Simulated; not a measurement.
# CHN (triplet): PBE, BLYP, r2SCAN, B97M-V, PBE0, B3LYP over vertical spin and charge gaps, def2-QZVPP

How well do these functionals follow the top wave-function level for CHN (triplet) over vertical spin and charge gaps?

Method: def2-QZVPP, all electrons in the functionals; program: unnamed code, Gaussian basis.

The runs, in order: PBE, BLYP, r2SCAN, B97M-V, PBE0, B3LYP, at charge 0, triplet; charge 0, singlet; charge 0, quintet; charge 1, doublet; charge 1, quartet.

2 further runs of the same task are left out: 1 that didn't finish, 1 set aside as unsound or not needed. Runs told in other sessions of the task aren't counted.

## Step 1: The system

The geometry is a PBE0/def2-TZVP stationary point (not a proven minimum).

3 atoms, charge 0, spin multiplicity 3.

Atoms are counted from 1 here; the program's logs count them from 0.

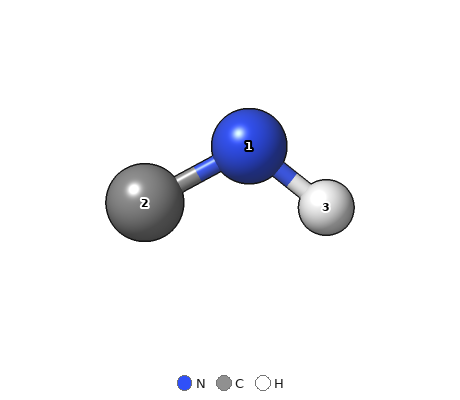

The geometry (nitrogen blue, carbon grey, hydrogen white); atoms are numbered from 1 in the order of the file.

No dispersion term is added; B97M-V holds VV10 nonlocal correlation. B3LYP takes the VWN-RPA correlation.

The geometry shown and the zero of energy belong to the point charge 0, triplet. The yardstick, UCCSD(T), and other wave-function levels (R restricted, U unrestricted, valence and pair active spaces) come from earlier runs.

## Step 2: PBE, charge 0, triplet

in.yaml

```yaml
crystal:
  periodic: [false, false, false]
  atoms:
    - {symbol: N, position_ang: [0.000000, -0.123686, 0.526574]}
    - {symbol: C, position_ang: [0.000000, 0.081265, -0.705120]}
    - {symbol: H, position_ang: [0.000000, 0.750434, 1.084807]}
basis:
  gaussian: {orbitals: "def2-QZVPP.json"}
magnetization: {spin_polarized: true, initial_magnetization: 2}
hamiltonian: {xc: {name: PBE}}
output: {orbitals: {seedname: orbitals}}
```

Started as:

```sh
$ dft run in.yaml --threads 1 --pin off --events-out ev --progress --plain --max-ram 2393MiB
```

Log, shortened:

```text
Functional definition: PBE
  name "PBE"
  cite "Perdew, Burke & Ernzerhof, Phys. Rev. Lett. 77, 3865 (1996) doi:10.1103/PhysRevLett.77.3865"
  parent pbe
[...]
404 factors; their error is unknown
[...]
mean field -2535.25749094 eV, -93.1689943328 hartree, gradient 1.1e-5 eV, S^2 2.013339; 0 other end points of the search recorded, 0 dependent functions left out
reference -2535.25752618 eV, -93.1689956278 hartree; 8, 6 occupied and 136, 138 virtual orbitals, 404 factors
Total energy: -2535.25752618 eV, -93.1689956278 hartree
```

It took 0.91 s on 1 thread of Intel Xeon 6975P-C, shared host.

From the report: ⟨S²⟩ of the determinant 2.013 (pure triplet: 2.00).

## Step 3: PBE, charge 0, singlet

Changes to in.yaml since step 2:

```diff
@@ -8,3 +8,2 @@
   gaussian: {orbitals: "def2-QZVPP.json"}
-magnetization: {spin_polarized: true, initial_magnetization: 2}
 hamiltonian: {xc: {name: PBE}}
```

The command is unchanged.

Log, shortened:

```text
Functional definition: PBE
  name "PBE"
  cite "Perdew, Burke & Ernzerhof, Phys. Rev. Lett. 77, 3865 (1996) doi:10.1103/PhysRevLett.77.3865"
  parent pbe
[...]
404 factors; their error is unknown
[...]
mean field -2539.06356255 eV, -93.3088648848 hartree, gradient 8.3e-5 eV, S^2 0.000000; 0 other end points of the search recorded, 0 dependent functions left out
reference -2539.06359310 eV, -93.3088660071 hartree; 7, 7 occupied and 137, 137 virtual orbitals, 404 factors
Total energy: -2539.06359310 eV, -93.3088660071 hartree
```

Run time: 0.48 s. Hardware: 1 thread of Intel Xeon 6975P-C, shared host.

From charge 0, triplet: -3.806 eV.

## Step 4: PBE, charge 0, quintet

Changes to in.yaml since step 3:

```diff
@@ -8,2 +8,3 @@
   gaussian: {orbitals: "def2-QZVPP.json"}
+magnetization: {spin_polarized: true, initial_magnetization: 4}
 hamiltonian: {xc: {name: PBE}}
```

Launched as before.

Log, shortened:

```text
Functional definition: PBE
  name "PBE"
  cite "Perdew, Burke & Ernzerhof, Phys. Rev. Lett. 77, 3865 (1996) doi:10.1103/PhysRevLett.77.3865"
  parent pbe
[...]
404 factors; their error is unknown
[...]
mean field -2530.03701676 eV, -92.9771454451 hartree, gradient 3.4e-5 eV, S^2 6.004427; 4 other end points of the search recorded, 0 dependent functions left out
reference -2530.03705382 eV, -92.9771468073 hartree; 9, 5 occupied and 135, 139 virtual orbitals, 404 factors
Total energy: -2530.03705382 eV, -92.9771468073 hartree
```

Run time: 1.9 s. Hardware: 1 thread of Intel Xeon 6975P-C, shared host.

From the report: ⟨S²⟩ of the determinant 6.004 (pure quintet: 6.00).

From charge 0, triplet: +5.220 eV.

## Step 5: PBE, charge 1, doublet

Changes to in.yaml since step 4:

```diff
@@ -8,3 +8,4 @@
   gaussian: {orbitals: "def2-QZVPP.json"}
-magnetization: {spin_polarized: true, initial_magnetization: 4}
+total_charge: 1
+magnetization: {spin_polarized: true, initial_magnetization: 1}
 hamiltonian: {xc: {name: PBE}}
```

Launched as before.

Log, shortened:

```text
Functional definition: PBE
  name "PBE"
  cite "Perdew, Burke & Ernzerhof, Phys. Rev. Lett. 77, 3865 (1996) doi:10.1103/PhysRevLett.77.3865"
  parent pbe
[...]
404 factors; their error is unknown
[...]
mean field -2526.84399407 eV, -92.8598040258 hartree, gradient 2.1e-5 eV, S^2 0.760402; 5 other end points of the search recorded, 0 dependent functions left out
reference -2526.84402037 eV, -92.8598049923 hartree; 7, 6 occupied and 137, 138 virtual orbitals, 404 factors
Total energy: -2526.84402037 eV, -92.8598049923 hartree
```

Wall time 1.9 s (1 thread of Intel Xeon 6975P-C, shared host).

From the report: ⟨S²⟩ of the determinant 0.760 (pure doublet: 0.75).

From charge 0, triplet: +8.414 eV.

## Step 6: PBE, charge 1, quartet

Changes to in.yaml since step 5:

```diff
@@ -9,3 +9,3 @@
 total_charge: 1
-magnetization: {spin_polarized: true, initial_magnetization: 1}
+magnetization: {spin_polarized: true, initial_magnetization: 3}
 hamiltonian: {xc: {name: PBE}}
```

Launched as before.

Log, shortened:

```text
Functional definition: PBE
  name "PBE"
  cite "Perdew, Burke & Ernzerhof, Phys. Rev. Lett. 77, 3865 (1996) doi:10.1103/PhysRevLett.77.3865"
  parent pbe
[...]
404 factors; their error is unknown
[...]
mean field -2522.14937878 eV, -92.6872800960 hartree, gradient 1.6e-5 eV, S^2 3.759036; 9 other end points of the search recorded, 0 dependent functions left out
reference -2522.14941167 eV, -92.6872813045 hartree; 8, 5 occupied and 136, 139 virtual orbitals, 404 factors
Total energy: -2522.14941167 eV, -92.6872813045 hartree
```

It took 3.9 s on 1 thread of Intel Xeon 6975P-C, shared host.

From the report: ⟨S²⟩ of the determinant 3.759 (pure quartet: 3.75).

From charge 0, triplet: +13.108 eV.

## Step 7: BLYP, charge 0, triplet

in.yaml

```yaml
crystal:
  periodic: [false, false, false]
  atoms:
    - {symbol: N, position_ang: [0.000000, -0.123686, 0.526574]}
    - {symbol: C, position_ang: [0.000000, 0.081265, -0.705120]}
    - {symbol: H, position_ang: [0.000000, 0.750434, 1.084807]}
basis:
  gaussian: {orbitals: "def2-QZVPP.json"}
magnetization: {spin_polarized: true, initial_magnetization: 2}
hamiltonian: {xc: {name: BLYP}}
```

Launched as before.

Log, shortened:

```text
Functional definition: BLYP
  name "BLYP"
  cite "Becke, Phys. Rev. A 38, 3098 (1988) doi:10.1103/PhysRevA.38.3098"
  cite "Lee, Yang & Parr, Phys. Rev. B 37, 785 (1988) doi:10.1103/PhysRevB.37.785"
[...]
404 factors; their error is unknown
[...]
mean field -2537.78250286 eV, -93.2617868094 hartree, gradient 5.9e-5 eV, S^2 2.008721; 4 other end points of the search recorded, 0 dependent functions left out
reference -2537.78276034 eV, -93.2617962716 hartree; 8, 6 occupied and 136, 138 virtual orbitals, 404 factors
Total energy: -2537.78276034 eV, -93.2617962716 hartree
```

Run time: 2.5 s. Hardware: 1 thread of Intel Xeon 6975P-C, shared host.

From the report: ⟨S²⟩ of the determinant 2.009 (pure triplet: 2.00).

## Step 8: BLYP, charge 0, singlet

Changes to in.yaml since step 7:

```diff
@@ -8,3 +8,2 @@
   gaussian: {orbitals: "def2-QZVPP.json"}
-magnetization: {spin_polarized: true, initial_magnetization: 2}
 hamiltonian: {xc: {name: BLYP}}
```

The command is unchanged.

Log, shortened:

```text
Functional definition: BLYP
  name "BLYP"
  cite "Becke, Phys. Rev. A 38, 3098 (1988) doi:10.1103/PhysRevA.38.3098"
  cite "Lee, Yang & Parr, Phys. Rev. B 37, 785 (1988) doi:10.1103/PhysRevB.37.785"
[...]
404 factors; their error is unknown
[...]
mean field -2541.71221412 eV, -93.4062010344 hartree, gradient 9.4e-6 eV, S^2 0.000000; 0 other end points of the search recorded, 0 dependent functions left out
reference -2541.71246479 eV, -93.4062102464 hartree; 7, 7 occupied and 137, 137 virtual orbitals, 404 factors
Total energy: -2541.71246479 eV, -93.4062102464 hartree
```

Run time: 0.57 s. Hardware: 1 thread of Intel Xeon 6975P-C, shared host.

From charge 0, triplet: -3.930 eV.

## Step 9: BLYP, charge 0, quintet

Changes to in.yaml since step 8:

```diff
@@ -8,2 +8,3 @@
   gaussian: {orbitals: "def2-QZVPP.json"}
+magnetization: {spin_polarized: true, initial_magnetization: 4}
 hamiltonian: {xc: {name: BLYP}}
```

The command is unchanged.

Log, shortened:

```text
Functional definition: BLYP
  name "BLYP"
  cite "Becke, Phys. Rev. A 38, 3098 (1988) doi:10.1103/PhysRevA.38.3098"
  cite "Lee, Yang & Parr, Phys. Rev. B 37, 785 (1988) doi:10.1103/PhysRevB.37.785"
[...]
404 factors; their error is unknown
[...]
mean field -2532.35662667 eV, -93.0623895372 hartree, gradient 2.9e-5 eV, S^2 6.004393; 4 other end points of the search recorded, 0 dependent functions left out
reference -2532.35688063 eV, -93.0623988699 hartree; 9, 5 occupied and 135, 139 virtual orbitals, 404 factors
Total energy: -2532.35688063 eV, -93.0623988699 hartree
```

It took 2.1 s on 1 thread of Intel Xeon 6975P-C, shared host.

From the report: ⟨S²⟩ of the determinant 6.004 (pure quintet: 6.00).

From charge 0, triplet: +5.426 eV.

## Step 10: BLYP, charge 1, doublet

Changes to in.yaml since step 9:

```diff
@@ -8,3 +8,4 @@
   gaussian: {orbitals: "def2-QZVPP.json"}
-magnetization: {spin_polarized: true, initial_magnetization: 4}
+total_charge: 1
+magnetization: {spin_polarized: true, initial_magnetization: 1}
 hamiltonian: {xc: {name: BLYP}}
```

The command is unchanged.

Log, shortened:

```text
Functional definition: BLYP
  name "BLYP"
  cite "Becke, Phys. Rev. A 38, 3098 (1988) doi:10.1103/PhysRevA.38.3098"
  cite "Lee, Yang & Parr, Phys. Rev. B 37, 785 (1988) doi:10.1103/PhysRevB.37.785"
[...]
404 factors; their error is unknown
[...]
mean field -2529.49594299 eV, -92.9572613510 hartree, gradient 1.5e-5 eV, S^2 0.757179; 4 other end points of the search recorded, 0 dependent functions left out
reference -2529.49615392 eV, -92.9572691027 hartree; 7, 6 occupied and 137, 138 virtual orbitals, 404 factors
Total energy: -2529.49615392 eV, -92.9572691027 hartree
```

Wall time 2.1 s (1 thread of Intel Xeon 6975P-C, shared host).

From the report: ⟨S²⟩ of the determinant 0.757 (pure doublet: 0.75).

From charge 0, triplet: +8.287 eV.

## Step 11: BLYP, charge 1, quartet

Changes to in.yaml since step 10:

```diff
@@ -9,3 +9,3 @@
 total_charge: 1
-magnetization: {spin_polarized: true, initial_magnetization: 1}
+magnetization: {spin_polarized: true, initial_magnetization: 3}
 hamiltonian: {xc: {name: BLYP}}
```

Launched as before.

Log, shortened:

```text
Functional definition: BLYP
  name "BLYP"
  cite "Becke, Phys. Rev. A 38, 3098 (1988) doi:10.1103/PhysRevA.38.3098"
  cite "Lee, Yang & Parr, Phys. Rev. B 37, 785 (1988) doi:10.1103/PhysRevB.37.785"
[...]
404 factors; their error is unknown
[...]
mean field -2524.69667378 eV, -92.7808914605 hartree, gradient 1.7e-5 eV, S^2 3.754894; 10 other end points of the search recorded, 0 dependent functions left out
reference -2524.69690296 eV, -92.7808998828 hartree; 8, 5 occupied and 136, 139 virtual orbitals, 404 factors
Total energy: -2524.69690296 eV, -92.7808998828 hartree
```

Run time: 4.6 s. Hardware: 1 thread of Intel Xeon 6975P-C, shared host.

From the report: ⟨S²⟩ of the determinant 3.755 (pure quartet: 3.75).

From charge 0, triplet: +13.086 eV.

## Step 12: r2SCAN, charge 0, triplet

Changes to in.yaml since step 11:

```diff
@@ -8,4 +8,3 @@
   gaussian: {orbitals: "def2-QZVPP.json"}
-total_charge: 1
-magnetization: {spin_polarized: true, initial_magnetization: 3}
-hamiltonian: {xc: {name: BLYP}}
+magnetization: {spin_polarized: true, initial_magnetization: 2}
+hamiltonian: {xc: {name: r2SCAN}}
```

Same command.

Log, shortened:

```text
Functional definition: r2SCAN
  name "r2SCAN"
  cite "Furness, Kaplan, Ning, Perdew & Sun, J. Phys. Chem. Lett. 11, 8208 (2020) doi:10.1021/acs.jpclett.0c02405"
  cite "Furness, Kaplan, Ning, Perdew & Sun, J. Phys. Chem. Lett. 11, 9248 (2020) doi:10.1021/acs.jpclett.0c03077"
  parent r2scan
[...]
404 factors; their error is unknown
[...]
mean field -2536.94973187 eV, -93.2311830399 hartree, gradient 1.6e-5 eV, S^2 2.029011; 0 other end points of the search recorded, 0 dependent functions left out
reference -2536.94974417 eV, -93.2311834918 hartree; 8, 6 occupied and 136, 138 virtual orbitals, 404 factors
Total energy: -2536.94974417 eV, -93.2311834918 hartree
```

It took 1.6 s on 1 thread of Intel Xeon 6975P-C, shared host.

From the report: ⟨S²⟩ of the determinant 2.029 (pure triplet: 2.00).

## Step 13: r2SCAN, charge 0, singlet

Changes to in.yaml since step 12:

```diff
@@ -8,3 +8,2 @@
   gaussian: {orbitals: "def2-QZVPP.json"}
-magnetization: {spin_polarized: true, initial_magnetization: 2}
 hamiltonian: {xc: {name: r2SCAN}}
```

Launched as before.

Log, shortened:

```text
Functional definition: r2SCAN
  name "r2SCAN"
  cite "Furness, Kaplan, Ning, Perdew & Sun, J. Phys. Chem. Lett. 11, 8208 (2020) doi:10.1021/acs.jpclett.0c02405"
  cite "Furness, Kaplan, Ning, Perdew & Sun, J. Phys. Chem. Lett. 11, 9248 (2020) doi:10.1021/acs.jpclett.0c03077"
  parent r2scan
[...]
404 factors; their error is unknown
[...]
mean field -2540.55810566 eV, -93.3637883310 hartree, gradient 1.7e-5 eV, S^2 0.000000; 0 other end points of the search recorded, 0 dependent functions left out
reference -2540.55811441 eV, -93.3637886526 hartree; 7, 7 occupied and 137, 137 virtual orbitals, 404 factors
Total energy: -2540.55811441 eV, -93.3637886526 hartree
```

It took 0.78 s on 1 thread of Intel Xeon 6975P-C, shared host.

From charge 0, triplet: -3.608 eV.

## Step 14: r2SCAN, charge 0, quintet

Changes to in.yaml since step 13:

```diff
@@ -8,2 +8,3 @@
   gaussian: {orbitals: "def2-QZVPP.json"}
+magnetization: {spin_polarized: true, initial_magnetization: 4}
 hamiltonian: {xc: {name: r2SCAN}}
```

Same command.

Log, shortened:

```text
Functional definition: r2SCAN
  name "r2SCAN"
  cite "Furness, Kaplan, Ning, Perdew & Sun, J. Phys. Chem. Lett. 11, 8208 (2020) doi:10.1021/acs.jpclett.0c02405"
  cite "Furness, Kaplan, Ning, Perdew & Sun, J. Phys. Chem. Lett. 11, 9248 (2020) doi:10.1021/acs.jpclett.0c03077"
  parent r2scan
[...]
404 factors; their error is unknown
[...]
mean field -2532.19959406 eV, -93.0566186952 hartree, gradient 3.9e-5 eV, S^2 6.009058; 1 other end points of the search recorded, 0 dependent functions left out
reference -2532.19960687 eV, -93.0566191660 hartree; 9, 5 occupied and 135, 139 virtual orbitals, 404 factors
Total energy: -2532.19960687 eV, -93.0566191660 hartree
```

Run time: 1.8 s. Hardware: 1 thread of Intel Xeon 6975P-C, shared host.

From the report: ⟨S²⟩ of the determinant 6.009 (pure quintet: 6.00).

From charge 0, triplet: +4.750 eV.

## Step 15: r2SCAN, charge 1, doublet

Changes to in.yaml since step 14:

```diff
@@ -8,3 +8,4 @@
   gaussian: {orbitals: "def2-QZVPP.json"}
-magnetization: {spin_polarized: true, initial_magnetization: 4}
+total_charge: 1
+magnetization: {spin_polarized: true, initial_magnetization: 1}
 hamiltonian: {xc: {name: r2SCAN}}
```

The command is unchanged.

Log, shortened:

```text
Functional definition: r2SCAN
  name "r2SCAN"
  cite "Furness, Kaplan, Ning, Perdew & Sun, J. Phys. Chem. Lett. 11, 8208 (2020) doi:10.1021/acs.jpclett.0c02405"
  cite "Furness, Kaplan, Ning, Perdew & Sun, J. Phys. Chem. Lett. 11, 9248 (2020) doi:10.1021/acs.jpclett.0c03077"
  parent r2scan
[...]
404 factors; their error is unknown
[...]
mean field -2528.35968430 eV, -92.9155046144 hartree, gradient 4.6e-5 eV, S^2 0.778393; 3 other end points of the search recorded, 0 dependent functions left out
reference -2528.35969252 eV, -92.9155049164 hartree; 7, 6 occupied and 137, 138 virtual orbitals, 404 factors
Total energy: -2528.35969252 eV, -92.9155049164 hartree
```

It took 2.2 s on 1 thread of Intel Xeon 6975P-C, shared host.

From the report: ⟨S²⟩ of the determinant 0.778 (pure doublet: 0.75).

From charge 0, triplet: +8.590 eV.

## Step 16: r2SCAN, charge 1, quartet

Changes to in.yaml since step 15:

```diff
@@ -9,3 +9,3 @@
 total_charge: 1
-magnetization: {spin_polarized: true, initial_magnetization: 1}
+magnetization: {spin_polarized: true, initial_magnetization: 3}
 hamiltonian: {xc: {name: r2SCAN}}
```

The command is unchanged.

Log, shortened:

```text
Functional definition: r2SCAN
  name "r2SCAN"
  cite "Furness, Kaplan, Ning, Perdew & Sun, J. Phys. Chem. Lett. 11, 8208 (2020) doi:10.1021/acs.jpclett.0c02405"
  cite "Furness, Kaplan, Ning, Perdew & Sun, J. Phys. Chem. Lett. 11, 9248 (2020) doi:10.1021/acs.jpclett.0c03077"
  parent r2scan
[...]
404 factors; their error is unknown
[...]
mean field -2524.14752258 eV, -92.7607105261 hartree, gradient 1.7e-5 eV, S^2 3.767185; 8 other end points of the search recorded, 0 dependent functions left out
reference -2524.14753274 eV, -92.7607108996 hartree; 8, 5 occupied and 136, 139 virtual orbitals, 404 factors
Total energy: -2524.14753274 eV, -92.7607108996 hartree
```

It took 7.5 s on 1 thread of Intel Xeon 6975P-C, shared host; peak memory 0.25 GiB.

From the report: ⟨S²⟩ of the determinant 3.767 (pure quartet: 3.75).

From charge 0, triplet: +12.802 eV.

## Step 17: B97M-V, charge 0, triplet

Changes to in.yaml since step 16:

```diff
@@ -8,4 +8,3 @@
   gaussian: {orbitals: "def2-QZVPP.json"}
-total_charge: 1
-magnetization: {spin_polarized: true, initial_magnetization: 3}
-hamiltonian: {xc: {name: r2SCAN}}
+magnetization: {spin_polarized: true, initial_magnetization: 2}
+hamiltonian: {xc: {name: B97M-V}}
```

Launched as before.

Log, shortened:

```text
Functional definition: B97M-V
  name "B97M-V"
  cite "Mardirossian & Head-Gordon, J. Chem. Phys. 142, 074111 (2015) doi:10.1063/1.4907719"
  cite "Becke, J. Chem. Phys. 107, 8554 (1997) doi:10.1063/1.475007"
  cite "Vydrov & Van Voorhis, J. Chem. Phys. 133, 244103 (2010) doi:10.1063/1.3521275"
  # Of w^i u^j: cxij and so on, Table III.
[...]
  gx(w, u) = cx00 + cx01*u + cx02*u^2 + (cx10 + cx11*u)*w
[...]
  gos(w, u) = cos00 + cos01*u + cos03*u^3 + cos10*w + cos32*w^3*u^2
[...]
      + integral(e_c_pw_mod_opposite_spin*gos(b97_w_opposite, b97_u_opposite)) + vv10(b, c)
404 factors; their error is unknown
[...]
mean field -2537.90659355 eV, -93.2663470581 hartree, gradient 6.0e-5 eV, S^2 2.022856; 0 other end points of the search recorded, 0 dependent functions left out
reference -2537.90664268 eV, -93.2663488636 hartree; 8, 6 occupied and 136, 138 virtual orbitals, 404 factors
Total energy: -2537.90664268 eV, -93.2663488636 hartree
```

Run time: 2.6 s. Hardware: 1 thread of Intel Xeon 6975P-C, shared host.

From the report: ⟨S²⟩ of the determinant 2.023 (pure triplet: 2.00).

## Step 18: B97M-V, charge 0, singlet

Changes to in.yaml since step 17:

```diff
@@ -8,3 +8,2 @@
   gaussian: {orbitals: "def2-QZVPP.json"}
-magnetization: {spin_polarized: true, initial_magnetization: 2}
 hamiltonian: {xc: {name: B97M-V}}
```

Launched as before.

Log, shortened:

```text
Functional definition: B97M-V
  name "B97M-V"
  cite "Mardirossian & Head-Gordon, J. Chem. Phys. 142, 074111 (2015) doi:10.1063/1.4907719"
  cite "Becke, J. Chem. Phys. 107, 8554 (1997) doi:10.1063/1.475007"
  cite "Vydrov & Van Voorhis, J. Chem. Phys. 133, 244103 (2010) doi:10.1063/1.3521275"
  # Of w^i u^j: cxij and so on, Table III.
[...]
  gx(w, u) = cx00 + cx01*u + cx02*u^2 + (cx10 + cx11*u)*w
[...]
  gos(w, u) = cos00 + cos01*u + cos03*u^3 + cos10*w + cos32*w^3*u^2
[...]
      + integral(e_c_pw_mod_opposite_spin*gos(b97_w_opposite, b97_u_opposite)) + vv10(b, c)
404 factors; their error is unknown
[...]
mean field -2541.87164380 eV, -93.4120599673 hartree, gradient 3.3e-5 eV, S^2 0.000000; 0 other end points of the search recorded, 0 dependent functions left out
reference -2541.87168667 eV, -93.4120615425 hartree; 7, 7 occupied and 137, 137 virtual orbitals, 404 factors
Total energy: -2541.87168667 eV, -93.4120615425 hartree
```

It took 1.4 s on 1 thread of Intel Xeon 6975P-C, shared host.

From charge 0, triplet: -3.965 eV.

## Step 19: B97M-V, charge 0, quintet

Changes to in.yaml since step 18:

```diff
@@ -8,2 +8,3 @@
   gaussian: {orbitals: "def2-QZVPP.json"}
+magnetization: {spin_polarized: true, initial_magnetization: 4}
 hamiltonian: {xc: {name: B97M-V}}
```

Launched as before.

Log, shortened:

```text
Functional definition: B97M-V
  name "B97M-V"
  cite "Mardirossian & Head-Gordon, J. Chem. Phys. 142, 074111 (2015) doi:10.1063/1.4907719"
  cite "Becke, J. Chem. Phys. 107, 8554 (1997) doi:10.1063/1.475007"
  cite "Vydrov & Van Voorhis, J. Chem. Phys. 133, 244103 (2010) doi:10.1063/1.3521275"
  # Of w^i u^j: cxij and so on, Table III.
[...]
  gx(w, u) = cx00 + cx01*u + cx02*u^2 + (cx10 + cx11*u)*w
[...]
  gos(w, u) = cos00 + cos01*u + cos03*u^3 + cos10*w + cos32*w^3*u^2
[...]
      + integral(e_c_pw_mod_opposite_spin*gos(b97_w_opposite, b97_u_opposite)) + vv10(b, c)
404 factors; their error is unknown
[...]
mean field -2532.95825495 eV, -93.0844989685 hartree, gradient 6.8e-5 eV, S^2 6.008439; 1 other end points of the search recorded, 0 dependent functions left out
reference -2532.95830605 eV, -93.0845008466 hartree; 9, 5 occupied and 135, 139 virtual orbitals, 404 factors
Total energy: -2532.95830605 eV, -93.0845008466 hartree
```

Run time: 2.7 s. Hardware: 1 thread of Intel Xeon 6975P-C, shared host.

From the report: ⟨S²⟩ of the determinant 6.008 (pure quintet: 6.00).

From charge 0, triplet: +4.948 eV.

[end of part 1 of 2]
